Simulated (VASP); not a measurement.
# CaC₄O₄ seen along its three axes

CaC₄O₄, tetragonal, space group I4₁/amd (No. 141); a = 6.895 Å and c = 10.227 Å. The picture shows the structure after relaxing cell and atoms with PBEsol in VASP.

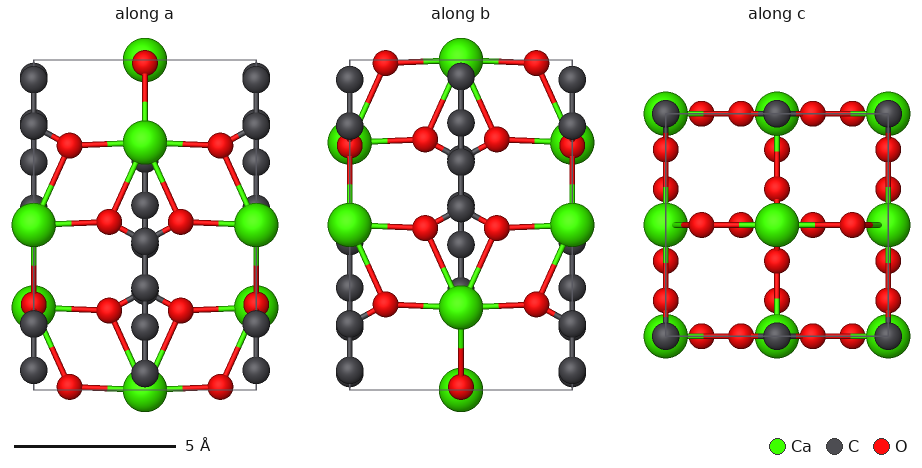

Down c the outline of the cell is a square, 6.90 Å on a side. The other two views show the cell's height c = 10.23 Å.

Atoms that lie behind one another merge in such a view: the 70 balls drawn show at 43 places down a, 42 places down b and 33 places down c.

Measured cost: 9.8 min on 8 MPI ranks of Intel Xeon Platinum 8559C (Emerald Rapids), shared host (VASP, cell relaxation, PBEsol, CaC4O4, 18 atoms, k-mesh 4×4×4, cutoff 520 eV).
